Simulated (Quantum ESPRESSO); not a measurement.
# The valence band of TiS2 as photoemission sees it, part 8 of 22

Wanted: projected DOS of TiS2, weighted into photoemission and X-ray emission spectra, at several levels of theory.

Quantum ESPRESSO 7.5; DFT, PBE, plane waves, ultrasoft GBRV pseudopotentials, scalar-relativistic (the session's first sound run).

So far. Step 5 (The base run: bands): Of the bands kept, 3 cross the Fermi level on this path. Step 6 (With a Hubbard U: self-consistent run): At this level the gap is 0.53 eV on the k-mesh of the self-consistent run, which can miss the band edges.

The database entry behind the starting cell is an old determination (1949), so it need not match the best structure at ambient conditions.

## Step 9: With a Hubbard U: bands

Level of this step: DFT, PBE+U, plane waves, ultrasoft GBRV pseudopotentials, scalar-relativistic (Quantum ESPRESSO).

The bands are solved at chosen points on the fixed potential.

The input, bands.in:

```
&control
  calculation = 'bands'
  prefix = 'pes'
  outdir = './tmp'
  pseudo_dir = './pp'
  verbosity = 'high'
/
&system
  ibrav = 0
  nat = 3
  ntyp = 2
  ecutwfc = 40.0
  ecutrho = 200.0
  occupations = 'smearing'
  nbnd = 22
  smearing = 'fd'
  degauss = 0.00147
/
&electrons
  conv_thr = 1.8e-08
  mixing_beta = 0.5
  electron_maxstep = 120
  diago_full_acc = .true.
/
ATOMIC_SPECIES
Ti 47.8670 ti_pbe_v1.4.uspp.F.UPF
S 32.0600 s_pbe_v1.4.uspp.F.UPF
CELL_PARAMETERS angstrom
 3.412000000 0.000000000 0.000000000
 -1.706000000 2.954878678 0.000000000
 0.000000000 0.000000000 5.695000000
ATOMIC_POSITIONS crystal
Ti 0.000000000 0.000000000 0.000000000
S 0.666666667 0.333333333 0.750000000
S 0.333333333 0.666666667 0.250000000
K_POINTS crystal
93
 0.00000000 0.00000000 0.00000000 1
 0.05000000 0.00000000 0.00000000 1
 0.10000000 0.00000000 0.00000000 1
 0.15000000 0.00000000 0.00000000 1
 0.20000000 0.00000000 0.00000000 1
 0.25000000 0.00000000 0.00000000 1
 ! [... 85 more points ...]
 0.33333300 0.33333300 0.05000000 1
 0.33333300 0.33333300 0.00000000 1
HUBBARD (ortho-atomic)
U Ti-3d 4
```

Command:

```bash
OMP_NUM_THREADS=1 mpirun -n 4 pw.x -nk 4 -in bands.in > bands.out
```

What it wrote:

```text
[banner, memory and clock lines left out]
Program PWSCF v.7.5 starts

          URL

     Atomic positions and unit cell read from directory:
     ./tmp/pes.save/

     Message from routine setup:
     using ibrav=0 with symmetry is DISCOURAGED, use correct ibrav instead

     G-vector sticks info

     bravais-lattice index     =            0
     lattice parameter (alat)  =       6.4477  a.u.
     unit-cell volume          =     387.4708 (a.u.)^3
     number of atoms/cell      =            3
     number of atomic types    =            2
     number of electrons       =        24.00
     number of Kohn-Sham states=           22
     kinetic-energy cutoff     =      40.0000  Ry
     charge density cutoff     =     200.0000  Ry
     Exchange-correlation=  SLA  PW   PBX  PBC
                           (   1   4   3   4   0   0   0)
     Hubbard projectors: ortho-atomic
     Hubbard parameters of DFT+U (Dudarev formulation) in eV:
     U(Ti-3d) =  4.0000

     Internal variables: lda_plus_u =T, lda_plus_u_kind = 0

     Internal variables: orbital_resolved =F, hub_pot_fix =F, apply_U = F

     celldm(1)=   6.447746  celldm(2)=   0.000000  celldm(3)=   0.000000
     celldm(4)=   0.000000  celldm(5)=   0.000000  celldm(6)=   0.000000

     crystal axes: (cart. coord. in units of alat)
               a(1) = (   1.000000   0.000000   0.000000 )
               a(2) = (  -0.500000   0.866025   0.000000 )
               a(3) = (   0.000000   0.000000   1.669109 )

     reciprocal axes: (cart. coord. in units 2 pi/alat)
               b(1) = (  1.000000  0.577350 -0.000000 )
               b(2) = (  0.000000  1.154701  0.000000 )
               b(3) = (  0.000000 -0.000000  0.599122 )

     PseudoPot. # 1 for Ti read from file:
     ./pp/ti_pbe_v1.4.uspp.F.UPF
     Pseudo is Ultrasoft + core correction, Zval = 12.0
     Generated by new atomic code, or converted to UPF format
     Using radial grid of  851 points,  6 beta functions with:
                l(1) =   0
                l(2) =   0
                l(3) =   1
                l(4) =   1
                l(5) =   2
                l(6) =   2
     Q(r) pseudized with  6 coefficients,  rinner =    1.000   1.000   1.000
                                                       1.000   1.000

     PseudoPot. # 2 for S  read from file:
     ./pp/s_pbe_v1.4.uspp.F.UPF
     Pseudo is Ultrasoft + core correction, Zval =  6.0
     Generated by new atomic code, or converted to UPF format
     Using radial grid of  907 points,  6 beta functions with:
                l(1) =   0
                l(2) =   0
                l(3) =   1
                l(4) =   1
                l(5) =   2
                l(6) =   2
     Q(r) pseudized with  8 coefficients,  rinner =    1.300   1.300   1.300
                                                       1.300   1.300

     atomic species   valence    mass     pseudopotential
     Ti               12.00    47.86700     Ti( 1.00)
     S                 6.00    32.06000     S ( 1.00)

     12 Sym. Ops., with inversion, found

                                    s                        frac. trans.

      isym =  1     identity

 cryst.   s( 1) = (     1          0          0      )
                  (     0          1          0      )
                  (     0          0          1      )

 cart.    s( 1) = (  1.0000000  0.0000000  0.0000000 )
                  (  0.0000000  1.0000000  0.0000000 )
                  (  0.0000000  0.0000000  1.0000000 )

      isym =  2     180 deg rotation - cart. axis [1,0,0]

 cryst.   s( 2) = (     1          0          0      )
                  (    -1         -1          0      )
                  (     0          0         -1      )

 cart.    s( 2) = (  1.0000000  0.0000000  0.0000000 )
                  (  0.0000000 -1.0000000  0.0000000 )
                  (  0.0000000  0.0000000 -1.0000000 )

      isym =  3     120 deg rotation - cryst. axis [0,0,1]

 cryst.   s( 3) = (     0          1          0      )
                  (    -1         -1          0      )
                  (     0          0          1      )

 cart.    s( 3) = ( -0.5000000 -0.8660254  0.0000000 )
                  (  0.8660254 -0.5000000  0.0000000 )
                  (  0.0000000  0.0000000  1.0000000 )

      isym =  4     120 deg rotation - cryst. axis [0,0,-1]

 cryst.   s( 4) = (    -1         -1          0      )
                  (     1          0          0      )
                  (     0          0          1      )

 cart.    s( 4) = ( -0.5000000  0.8660254  0.0000000 )
                  ( -0.8660254 -0.5000000  0.0000000 )
                  (  0.0000000  0.0000000  1.0000000 )

      isym =  5     180 deg rotation - cryst. axis [0,1,0]

 cryst.   s( 5) = (    -1         -1          0      )
[...]
cart.    s( 5) = ( -0.5000000 -0.8660254  0.0000000 )
[...]
isym =  6     180 deg rotation - cryst. axis [1,1,0]

 cryst.   s( 6) = (     0          1          0      )
[...]
cart.    s( 6) = ( -0.5000000  0.8660254  0.0000000 )
[...]
isym =  7     inversion

 cryst.   s( 7) = (    -1          0          0      )
[...]
cart.    s( 7) = ( -1.0000000  0.0000000  0.0000000 )
[...]
isym =  8     inv. 180 deg rotation - cart. axis [1,0,0]

 cryst.   s( 8) = (    -1          0          0      )
[...]
cart.    s( 8) = ( -1.0000000  0.0000000  0.0000000 )
[...]
isym =  9     inv. 120 deg rotation - cryst. axis [0,0,1]

 cryst.   s( 9) = (     0         -1          0      )
[...]
cart.    s( 9) = (  0.5000000  0.8660254  0.0000000 )
[...]
isym = 10     inv. 120 deg rotation - cryst. axis [0,0,-1]

 cryst.   s(10) = (     1          1          0      )
[...]
cart.    s(10) = (  0.5000000 -0.8660254  0.0000000 )
[...]
isym = 11     inv. 180 deg rotation - cryst. axis [0,1,0]

 cryst.   s(11) = (     1          1          0      )
                  (     0         -1          0      )
                  (     0          0          1      )

 cart.    s(11) = (  0.5000000  0.8660254  0.0000000 )
                  (  0.8660254 -0.5000000  0.0000000 )
                  (  0.0000000  0.0000000  1.0000000 )

      isym = 12     inv. 180 deg rotation - cryst. axis [1,1,0]

 cryst.   s(12) = (     0         -1          0      )
                  (    -1          0          0      )
                  (     0          0          1      )

 cart.    s(12) = (  0.5000000 -0.8660254  0.0000000 )
                  ( -0.8660254 -0.5000000  0.0000000 )
[...]
Dynamical RAM for           G-vectors:       1.16 MB

     Dynamical RAM for          h,s,v(r/c):       0.09 MB

     Dynamical RAM for          <psi|beta>:       0.02 MB

     Dynamical RAM for                 psi:       1.11 MB

     Dynamical RAM for                hpsi:       1.11 MB

     Dynamical RAM for                spsi:       1.11 MB

     Dynamical RAM for      wfcinit/wfcrot:       1.12 MB

     Dynamical RAM for           addusdens:      13.53 MB

     Check: negative core charge=   -0.000003

     The potential is recalculated from file :
     ./tmp/pes.save/charge-density

     negative rho (up, down):  1.726E-03 0.000E+00

     HUBBARD ENERGY =    0.2244  (Ry)

     STARTING HUBBARD OCCUPATIONS:

     =================== HUBBARD OCCUPATIONS ===================
     ------------------------ ATOM    1 ------------------------
     Tr[ns(  1)] =   2.13232
     eigenvalues:
       0.103  0.118  0.118  0.363  0.363
     eigenvectors (columns):
       1.000 -0.000 -0.000  0.000 -0.000
      -0.000 -0.470 -0.313  0.357  0.744
       0.000  0.313 -0.470 -0.744  0.357
       0.000 -0.458  0.686 -0.509  0.244
       0.000  0.686  0.458  0.244  0.509
     occupation matrix ns (before diag.):
       0.103 -0.000 -0.000 -0.000 -0.000
      -0.000  0.285 -0.000  0.000  0.114
      -0.000 -0.000  0.285  0.114 -0.000
      -0.000  0.000  0.114  0.196  0.000
      -0.000  0.114 -0.000  0.000  0.196

     Number of occupied Hubbard levels =    2.1323

     Atomic wfc used for Hubbard projectors are orthogonalized

     Starting wfcs are   18 randomized atomic wfcs +    4 random wfcs

     Band Structure Calculation
     Davidson diagonalization with overlap

     Computing kpt #:     1  of    24 on this pool

     Computing kpt #:     2  of    24 on this pool

     Computing kpt #:     3  of    24 on this pool

     Computing kpt #:     4  of    24 on this pool

     Computing kpt #:     5  of    24 on this pool

     Computing kpt #:     6  of    24 on this pool

     Computing kpt #:     7  of    24 on this pool

     Computing kpt #:     8  of    24 on this pool

     Computing kpt #:     9  of    24 on this pool

     Computing kpt #:    10  of    24 on this pool

     Computing kpt #:    11  of    24 on this pool

     Computing kpt #:    12  of    24 on this pool

     Computing kpt #:    13  of    24 on this pool

     Computing kpt #:    14  of    24 on this pool

     Computing kpt #:    15  of    24 on this pool

     Computing kpt #:    16  of    24 on this pool

     Computing kpt #:    17  of    24 on this pool

     Computing kpt #:    18  of    24 on this pool

     Computing kpt #:    19  of    24 on this pool

     Computing kpt #:    20  of    24 on this pool

     Computing kpt #:    21  of    24 on this pool

     Computing kpt #:    22  of    24 on this pool

     Computing kpt #:    23  of    24 on this pool

     Computing kpt #:    24  of    24 on this pool

     ethr =  7.50E-11,  avg # of iterations = 48.3

     End of band structure calculation

          k = 0.0000 0.0000 0.0000 (  1677 PWs)   bands (ev):

   -50.7554 -26.9323 -26.8963 -26.8963  -5.8458  -4.1219   2.6807   5.1357
     5.1357   7.9349   8.0119   8.0119   9.0042   9.0042   9.5273  11.2903
    11.2903  13.8777  14.7246  17.3633  17.3633  19.1009

          k = 0.0500 0.0289 0.0000 (  1675 PWs)   bands (ev):

   -50.7551 -26.9317 -26.8992 -26.8969  -5.8158  -4.1147   2.7166   5.0806
     5.1431   7.7541   7.8847   7.9416   9.0743   9.1278   9.5605  11.2060
    11.2680  14.0705  14.8595  17.2905  17.4706  19.1208

          k = 0.1000 0.0577 0.0000 (  1683 PWs)   bands (ev):

   -50.7543 -26.9301 -26.9077 -26.8989  -5.7271  -4.0939   2.8230   4.9339
     5.1639   7.1766   7.6166   7.9260   9.1313   9.3803   9.6633  11.0463
    11.2145  14.5340  15.2249  17.1252  17.7779  19.1481

          k = 0.1500 0.0866 0.0000 (  1671 PWs)   bands (ev):

   -50.7531 -26.9276 -26.9209 -26.9019  -5.5836  -4.0620   2.9962   4.7357
     5.1938   6.4722   7.3223   7.8143   9.1113   9.6332   9.8065  10.9534
    11.1647  15.0377  15.7073  17.0139  18.2356  18.6205

          k = 0.2000 0.1155 0.0000 (  1669 PWs)   bands (ev):

   -50.7515 -26.9377 -26.9243 -26.9058  -5.3923  -4.0229   3.2293   4.5224
     5.2268   5.7361   7.0462   7.5665   9.0483   9.8243   9.9619  10.9825
    11.1597  15.3192  16.1051  17.1733  17.7383  18.4703

          k = 0.2500 0.1443 0.0000 (  1661 PWs)   bands (ev):

   -50.7498 -26.9560 -26.9208 -26.9100  -5.1633  -3.9822   3.5097   4.3082
     5.0418   5.2553   6.8076   7.2069   8.9682   9.9309  10.1188  11.0966
    11.2204  15.2880  16.1811  16.9320  17.7486  18.3509

          k = 0.3000 0.1732 0.0000 (  1655 PWs)   bands (ev):

   -50.7481 -26.9743 -26.9172 -26.9142  -4.9108  -3.9469   3.7856   4.0666
     4.5134   5.2733   6.6166   6.7893   8.8870   9.9711  10.2638  11.2228
    11.3283  15.1187  15.8820  16.4512  18.0874  18.3780

          k = 0.3500 0.2021 0.0000 (  1651 PWs)   bands (ev):

   -50.7465 -26.9908 -26.9181 -26.9140  -4.6532  -3.9256   3.5338   4.2206
     4.2780   5.2783   6.3611   6.4765   8.8149   9.9795  10.3766  11.3074
    11.4460  14.9463  15.4606  16.1946  17.7092  18.4198

          k = 0.4000 0.2309 0.0000 (  1640 PWs)   bands (ev):

[...]
11.5446  14.7899  15.1771  16.0430  17.4147  18.3463

          k = 0.4500 0.2598 0.0000 (  1634 PWs)   bands (ev):

[...]
11.6083  14.6366  15.0861  15.9637  17.2286  18.2229

          k = 0.5000 0.2887 0.0000 (  1638 PWs)   bands (ev):

[...]
11.6302  14.5715  15.0752  15.9399  17.1649  18.1664

          k = 0.4833 0.3175 0.0000 (  1626 PWs)   bands (ev):

[...]
11.5859  14.6494  15.0968  15.9105  17.1965  18.1841

          k = 0.4667 0.3464 0.0000 (  1638 PWs)   bands (ev):

[...]
11.4693  14.8653  15.1370  15.8651  17.2742  18.2369

          k = 0.4500 0.3753 0.0000 (  1642 PWs)   bands (ev):

[...]
11.3152  15.1226  15.1794  15.9103  17.3669  18.3242

          k = 0.4333 0.4041 0.0000 (  1644 PWs)   bands (ev):

[...]
11.2296  15.0161  15.5503  16.1080  17.4526  18.4448

          k = 0.4167 0.4330 0.0000 (  1644 PWs)   bands (ev):

[...]
11.1473  14.8654  15.9420  16.4189  17.5220  18.5954

[...]
k = 0.3333 0.5773 0.2097 (  1650 PWs)   bands (ev):

[...]
11.1747  15.6928  15.8424  15.8424  17.8457  18.9880

          k = 0.3333 0.5773 0.1797 (  1644 PWs)   bands (ev):

[...]
11.0908  15.3871  16.0594  16.0594  18.0451  18.9664

          k = 0.3333 0.5773 0.1498 (  1653 PWs)   bands (ev):

[...]
10.9996  15.1099  16.3085  16.3085  18.1943  18.9402

          k = 0.3333 0.5773 0.1198 (  1650 PWs)   bands (ev):

[...]
10.9086  14.8709  16.5711  16.5711  18.3020  18.9104

          k = 0.3333 0.5773 0.0899 (  1665 PWs)   bands (ev):

   -50.7428 -26.9784 -26.9784 -26.9066  -3.9090  -3.9090   3.6866   3.8166
     3.8166   5.4197   5.4197   5.4386   9.7753  10.1288  10.1288  10.8246
    10.8246  14.6773  16.8251  16.8251  18.3779  18.8781

          k = 0.3333 0.5773 0.0599 (  1650 PWs)   bands (ev):

   -50.7428 -26.9784 -26.9784 -26.9066  -3.9095  -3.9095   3.6512   3.8527
     3.8527   5.3734   5.3734   5.5011   9.7720  10.1601  10.1601  10.7548
    10.7548  14.5347  17.0435  17.0435  18.4287  18.8463

          k = 0.3333 0.5773 0.0300 (  1662 PWs)   bands (ev):

   -50.7428 -26.9784 -26.9784 -26.9066  -3.9098  -3.9098   3.6296   3.8771
     3.8771   5.3425   5.3425   5.5404   9.7697  10.1838  10.1838  10.7071
    10.7071  14.4474  17.1947  17.1947  18.4581  18.8211

          k = 0.3333 0.5773 0.0000 (  1668 PWs)   bands (ev):

   -50.7428 -26.9784 -26.9784 -26.9066  -3.9099  -3.9099   3.6223   3.8857
     3.8857   5.3317   5.3317   5.5538   9.7689  10.1929  10.1929  10.6899
    10.6899  14.4180  17.2493  17.2493  18.4677  18.8111

     XML data file, pseudopotentials, collected wavefunctions

                                        0.00s GPU  (    1291 calls)

     Hubbard U routines
```

Elapsed: 9.2 s, on 4 MPI ranks of Intel Xeon Platinum 8488C (Sapphire Rapids), shared host; 36 s of CPU time.

Numbers from this step:

```
gap on the path              : 0.5252 eV
least direct gap on the path : 0.9924 eV
valence top on path          : 0 eV
```

Electronic bands along the path, in eV, zero at the valence-band maximum; v1 is the highest filled band, c1 the lowest empty one:

```
    point     v4     v3     v2     v1    c1    c2    c3    c4
        Γ  -2.88  -0.08   0.00   0.00  0.99  0.99  1.51  3.28
        M  -2.83  -2.75  -2.72  -1.69  0.70  1.97  2.43  3.36
        K  -4.13  -2.68  -2.68  -2.46  1.76  2.18  2.18  2.68
        Γ  -2.88  -0.08   0.00   0.00  0.99  0.99  1.51  3.28
        A  -2.84  -2.49  -0.17  -0.17  0.99  0.99  2.00  3.55
        L  -2.92  -2.83  -1.38  -1.34  0.53  1.93  2.39  3.20
        H  -3.96  -3.13  -2.31  -2.31  1.78  1.98  1.98  3.29
        A  -2.84  -2.49  -0.17  -0.17  0.99  0.99  2.00  3.55
jump to L  -2.92  -2.83  -1.38  -1.34  0.53  1.93  2.39  3.20
        M  -2.83  -2.75  -2.72  -1.69  0.70  1.97  2.43  3.36
jump to H  -3.96  -3.13  -2.31  -2.31  1.78  1.98  1.98  3.29
        K  -4.13  -2.68  -2.68  -2.46  1.76  2.18  2.18  2.68
```

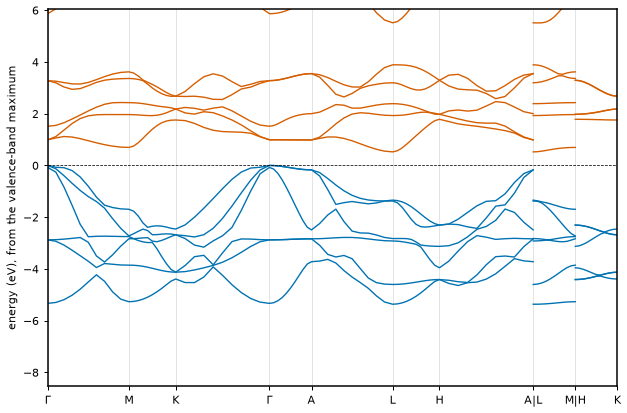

Electronic bands along the path; lines of filled and empty bands in two colours.

At this level the gap is 0.53 eV on the path.

On this path the gap is indirect, 0.53 eV, with the valence top at Γ and the conduction bottom at L. The least direct gap is 0.99 eV.

(Continued in part 9 of 22.)

[Logs are printed without paths, hosts, clocks, repeated set-up lines and the standing remarks that a program may print on its own settings, such as how far it seeks lower states.]

[Hosts, paths, dates, database ids (printed as entryN), source tags and the programs' standing remarks are cut or masked in the printed files.]

[Maps of the electrostatic potential energy from the unnamed code leave out the sawtooth potential of an applied field or a dipole correction, so their vacuum need not be flat; work functions include it.]

[Peak lists hold at most the 14 tallest peaks of each spectrum; further lines can be left out.]
